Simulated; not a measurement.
# CH₅GeSe radical: one molecule under many settings, part 2 of 2

Gaussian basis; the settings change from run to run. Earlier steps stand in the parts before.

## Step 6: PBE/aug-cc-pVTZ

Options: D3(BJ) dispersion, high accuracy.

Contents of in.yaml:

```yaml
crystal:
  periodic: [false, false, false]
  atoms:
    - {symbol: C, position_ang: [-0.770571, 0.590676, -0.592002]}
    - {symbol: Ge, position_ang: [0.892844, -0.452405, -0.468397]}
    - {symbol: Se, position_ang: [1.218245, -1.237078, 1.735170]}
    - {symbol: H, position_ang: [-0.719451, 1.426328, 0.108492]}
    - {symbol: H, position_ang: [-1.627276, -0.035772, -0.345309]}
    - {symbol: H, position_ang: [-0.886646, 0.972986, -1.607057]}
    - {symbol: H, position_ang: [2.130867, 0.452727, -0.712256]}
    - {symbol: H, position_ang: [-0.145913, -1.774561, 1.825558]}
basis:
  gaussian: {orbitals: aug-cc-pVTZ}
magnetization: {spin_polarized: true, initial_magnetization: 1}
hamiltonian: {xc: {name: PBE}, dispersion: d3bj}
accuracy: high
output: {forces: true}
```

On the command line:

```console
dft run in.yaml --threads 4 --pin off --events-out ev --progress --plain --max-ram 10444MiB
```

What it wrote:

```text
Functional definition: PBE
  name "PBE"
  cite "Perdew, Burke & Ernzerhof, Phys. Rev. Lett. 77, 3865 (1996) doi:10.1103/PhysRevLett.77.3865"
  parent pbe
  parameter kappa = 0.804
  parameter beta = 0.06672455060314922
  exchange = pbe_x(kappa = kappa, mu = beta*pi^2/3)
  correlation = pbe_c(beta = beta)
4202 factors; integrals over basis functions are off by at most 4.1e-9 eV
mean field evaluation 1: about -122957.7072 eV, gradient 5.0e1 eV
mean field evaluation 2: about -122929.7209 eV, gradient 7.4e1 eV
mean field evaluation 4: about -122968.2074 eV, gradient 1.2e1 eV
mean field evaluation 8: about -122968.9640 eV, gradient 3.1e-1 eV
mean field evaluation 16: about -122968.9646 eV, gradient 5.3e-5 eV
mean field -122968.96463266 eV, -4519.0260988925 hartree, gradient 8.2e-8 eV, S^2 0.751942; 0 other end points of the search recorded, 0 dependent functions left out
the calculation of the forces begins
reference -122968.96463996 eV, -4519.0260991606 hartree; 39, 38 occupied and 240, 241 virtual orbitals, 4202 factors
Total energy: -122969.13398051 eV, -4519.0323223109 hartree
Atom 0 at    -0.770571     0.590676    -0.592002 Å, force    -0.069832     0.057494     0.002304 eV/Å
Atom 1 at     0.892844    -0.452405    -0.468397 Å, force     0.015216    -0.206926    -0.270076 eV/Å
Atom 2 at     1.218245    -1.237078     1.735170 Å, force     0.325695     0.014005     0.270301 eV/Å
Atom 3 at    -0.719451     1.426328     0.108492 Å, force     0.008219     0.163048     0.135593 eV/Å
Atom 4 at    -1.627276    -0.035772    -0.345309 Å, force    -0.154394    -0.124531     0.048604 eV/Å
Atom 5 at    -0.886646     0.972986    -1.607057 Å, force    -0.012241     0.067079    -0.194415 eV/Å
Atom 6 at     2.130867     0.452727    -0.712256 Å, force     0.147847     0.120345     0.004987 eV/Å
Atom 7 at    -0.145913    -1.774561     1.825558 Å, force    -0.260510    -0.090514     0.002701 eV/Å
Dipole moment:    -0.267581     0.126285    -0.135488 e Å
```

Wall time 32 s (4 threads of Arm Neoverse V1, shared host); peak memory 2.2 GiB.

Largest force 0.423 eV/Å, dipole 1.56 D, ⟨S²⟩ 0.752.

## Step 7: PBEsol/pcseg-2

Set apart from the defaults: a point charge of 1.00 e beside it, high accuracy.

Edit in.yaml of step 6 so:

```diff
@@ -12,6 +12,5 @@
 basis:
-  gaussian: {orbitals: aug-cc-pVTZ}
+  gaussian: {orbitals: pcseg-2, point_charges: [{charge: 1.00, position_ang: [4.913, 0.700, -0.502]}]}
 magnetization: {spin_polarized: true, initial_magnetization: 1}
-hamiltonian: {xc: {name: PBE}, dispersion: d3bj}
+hamiltonian: {xc: {name: PBEsol}}
 accuracy: high
-output: {forces: true}
```

Same command.

What it wrote:

```text
Functional definition: PBEsol
  name "PBEsol"
  cite "Perdew et al., Phys. Rev. Lett. 100, 136406 (2008) doi:10.1103/PhysRevLett.100.136406"
  cite "Perdew, Burke & Ernzerhof, Phys. Rev. Lett. 77, 3865 (1996) doi:10.1103/PhysRevLett.77.3865"
  parent pbesol
  exchange = pbesol_x
  correlation = pbesol_c
3194 factors; integrals over basis functions are off by at most 1.1e-8 eV
mean field evaluation 1: about -122869.8892 eV, gradient 4.7e1 eV
mean field evaluation 2: about -122845.1303 eV, gradient 7.1e1 eV
mean field evaluation 4: about -122879.4440 eV, gradient 1.1e1 eV
mean field evaluation 8: about -122880.1522 eV, gradient 3.0e-1 eV
mean field evaluation 16: about -122880.1528 eV, gradient 6.1e-5 eV
mean field -122880.15277228 eV, -4515.7623232224 hartree, gradient 7.6e-8 eV, S^2 0.751814; 0 other end points of the search recorded, 0 dependent functions left out
reference -122880.15277637 eV, -4515.7623233725 hartree; 39, 38 occupied and 147, 148 virtual orbitals, 3194 factors
Total energy: -122880.15277637 eV, -4515.7623233725 hartree
```

Wall time 9.5 s (4 threads of Arm Neoverse V1, shared host); peak memory 0.84 GiB.

⟨S²⟩ 0.752.

## Step 8: wB97X/def2-SVP

Set apart from the defaults: charge +1, multiplicity 1, a point charge of 2.00 e beside it.

Edit in.yaml of step 7 so:

```diff
@@ -12,5 +12,4 @@
 basis:
-  gaussian: {orbitals: pcseg-2, point_charges: [{charge: 1.00, position_ang: [4.913, 0.700, -0.502]}]}
-magnetization: {spin_polarized: true, initial_magnetization: 1}
-hamiltonian: {xc: {name: PBEsol}}
-accuracy: high
+  gaussian: {orbitals: def2-SVP, point_charges: [{charge: 2.00, position_ang: [4.927, 0.837, 0.972]}]}
+total_charge: 1
+hamiltonian: {xc: {name: wB97X}}
```

The command is unchanged.

What it wrote:

```text
Functional definition: wB97X
  name "wB97X"
  cite "Chai & Head-Gordon, J. Chem. Phys. 128, 084106 (2008) doi:10.1063/1.2834918"
  cite "Becke, J. Chem. Phys. 107, 8554 (1997) doi:10.1063/1.475007"
  parameter omega = 0.3/bohr
  parameter cx = 0.157706
  parameter cx1 = 0.726479
  parameter cx2 = 1.04760
  parameter cx3 = -5.70635
  parameter cx4 = 13.2794
  parameter css1 = -4.33879
  parameter css2 = 18.2308
  parameter css3 = -31.7430
  parameter css4 = 17.2901
  parameter cos1 = 2.37031
  parameter cos2 = -11.3995
  parameter cos3 = 6.58405
  parameter cos4 = -3.78132
  # The coefficients of nought are those of the uniform gas.
  exchange = spin_sum(e_x_unif_sr(omega)*poly(b97_u_x, 1 - cx, cx1, cx2, cx3, cx4)) + cx*exact_x_sr(omega)
      + exact_x_lr(omega)
  correlation = spin_sum(e_c_pw_same_spin*poly(b97_u_same, 1, css1, css2, css3, css4))
      + integral(e_c_pw_opposite_spin*poly(b97_u_opposite, 1, cos1, cos2, cos3, cos4))
1030 factors; integrals over basis functions are off by at most 1.3e-3 eV
261 factors; integrals over basis functions are off by at most 7.1e-6 eV
mean field evaluation 1: about -122954.1419 eV, gradient 4.3e1 eV
mean field evaluation 2: about -122955.8133 eV, gradient 3.7e1 eV
mean field evaluation 4: about -122958.8973 eV, gradient 1.4e0 eV
mean field evaluation 8: about -122958.9421 eV, gradient 9.4e-2 eV
mean field evaluation 16: about -122958.9423 eV, gradient 1.9e-4 eV
mean field -122958.94228207 eV, -4518.6577843014 hartree, gradient 2.4e-5 eV, S^2 0.000000; 0 other end points of the search recorded, 0 dependent functions left out
reference -122958.94225566 eV, -4518.6577833309 hartree; 38, 38 occupied and 65, 65 virtual orbitals, 1030 factors
Total energy: -122958.94225566 eV, -4518.6577833309 hartree
```

Run time: 2.9 s. Hardware: 4 threads of Arm Neoverse V1, shared host; peak memory 0.3 GiB.

## Step 9: HF/pcseg-2

This run has restricted open-shell orbitals, density fitting with cc-pVTZ-jkfit.

Edit in.yaml of step 8 so:

```diff
@@ -12,4 +12,4 @@
 basis:
-  gaussian: {orbitals: def2-SVP, point_charges: [{charge: 2.00, position_ang: [4.927, 0.837, 0.972]}]}
-total_charge: 1
-hamiltonian: {xc: {name: wB97X}}
+  gaussian: {orbitals: pcseg-2, fitting: {mean_field: cc-pVTZ-jkfit}}
+magnetization: {spin_polarized: false, initial_magnetization: 1}
+hamiltonian: {xc: {name: HF}}
```

Same command.

What it wrote:

```text
Functional definition: HF
  name "HF"
  cite "Fock, Z. Phys. 61, 126 (1930) doi:10.1007/BF01340294"
  parent pbe
  exchange = exact_x
  correlation = 0
643 factors; integrals over basis functions are off by at most 8.1e-1 eV
mean field evaluation 1: about -122884.9818 eV, gradient 2.7e1 eV
mean field evaluation 2: about -122886.9775 eV, gradient 1.3e1 eV
mean field evaluation 4: about -122887.5366 eV, gradient 7.0e-1 eV
mean field evaluation 8: about -122765.0888 eV, gradient 1.9e2 eV
mean field -122887.54107740 eV, -4516.0338384276 hartree, gradient 1.9e-5 eV, S^2 0.750000; 0 other end points of the search recorded, 0 dependent functions left out
reference -122887.54107740 eV, -4516.0338384276 hartree; 39, 38 occupied and 147, 148 virtual orbitals, 643 factors
Total energy: -122887.54107740 eV, -4516.0338384276 hartree
```

Wall time 1.4 s (4 threads of Arm Neoverse V1, shared host); peak memory 0.36 GiB.

## Step 10: revPBE/aug-cc-pVDZ

Edit in.yaml of step 9 so:

```diff
@@ -12,4 +12,4 @@
 basis:
-  gaussian: {orbitals: pcseg-2, fitting: {mean_field: cc-pVTZ-jkfit}}
-magnetization: {spin_polarized: false, initial_magnetization: 1}
-hamiltonian: {xc: {name: HF}}
+  gaussian: {orbitals: aug-cc-pVDZ}
+magnetization: {spin_polarized: true, initial_magnetization: 1}
+hamiltonian: {xc: {name: revPBE}}
```

The command is unchanged.

What it wrote:

```text
Functional definition: revPBE
  name "revPBE"
  cite "Zhang & Yang, Phys. Rev. Lett. 80, 890 (1998) doi:10.1103/PhysRevLett.80.890"
  cite "Perdew, Burke & Ernzerhof, Phys. Rev. Lett. 77, 3865 (1996) doi:10.1103/PhysRevLett.77.3865"
  parameter kappa = 1.245
  parameter beta = 0.06672455060314922
  exchange = pbe_x(kappa = kappa, mu = beta*pi^2/3)
  correlation = pbe_c(beta = beta)
1444 factors; their error is unknown
mean field evaluation 1: about -122964.6260 eV, gradient 4.5e1 eV
mean field evaluation 2: about -122939.8876 eV, gradient 6.8e1 eV
mean field evaluation 4: about -122974.2131 eV, gradient 9.3e0 eV
mean field evaluation 8: about -122974.8202 eV, gradient 2.0e-1 eV
mean field evaluation 16: about -122974.7811 eV, gradient 1.4e-4 eV
mean field -122974.78106661 eV, -4519.2398488977 hartree, gradient 1.3e-5 eV, S^2 0.751999; 0 other end points of the search recorded, 0 dependent functions left out
reference -122974.78117837 eV, -4519.2398530044 hartree; 39, 38 occupied and 101, 102 virtual orbitals, 1444 factors
Total energy: -122974.78117837 eV, -4519.2398530044 hartree
```

It took 3.1 s on 4 threads of Arm Neoverse V1, shared host; peak memory 0.25 GiB.

⟨S²⟩ 0.752.

## Step 11: All runs side by side

```csv
level,charge,multiplicity,geometry,functions,energy (eV),time
BHLYP/def2-SVPD,-1,1,relaxed,139,-122970.036,2.8 s
BLYP/pcseg-2,0,2,shaken,186,-122987.805,9 s
B2PLYP/def2-SVP,0,2,relaxed,103,-122947.414,7 s
r2SCAN0/STO-3G,0,2,relaxed,46,-121602.270,2.1 s
PBE/aug-cc-pVTZ,0,2,relaxed,279,-122969.134,32 s
PBEsol/pcseg-2,0,2,"relaxed, point charge",186,-122880.153,9.5 s
wB97X/def2-SVP,1,1,"relaxed, point charge",103,-122958.942,2.9 s
HF/pcseg-2,0,2,relaxed,186,-122887.541,1.4 s
revPBE/aug-cc-pVDZ,0,2,relaxed,140,-122974.781,3.1 s
```

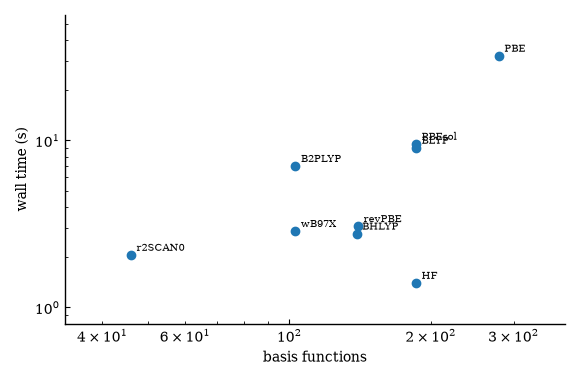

Wall time against the number of basis functions (shared host).

## Step 12: Summary of results

What follows sums up all 2 parts.

```
                                         quantity                  value
                                             runs                      9
                                         quickest      HF/pcseg-2, 1.4 s
                                          slowest  PBE/aug-cc-pVTZ, 32 s
spread of total energies, same state and geometry              1372.5 eV
                  dipole, same state and geometry         1.56 to 1.68 D
```

**Reading.** PBE/aug-cc-pVTZ took 23 times as long as HF/pcseg-2. The jobs differ in tasks and options as well as level. Total energies at one charge and spin differ by 1373 eV between levels, so only differences within one level mean anything. At the PBE0-D4/def2-TZVP geometry and in the same state, runs without warnings or point charges leave forces up to 0.42 eV/Å (PBE/aug-cc-pVTZ), against 12.7 eV/Å where the atoms were moved.
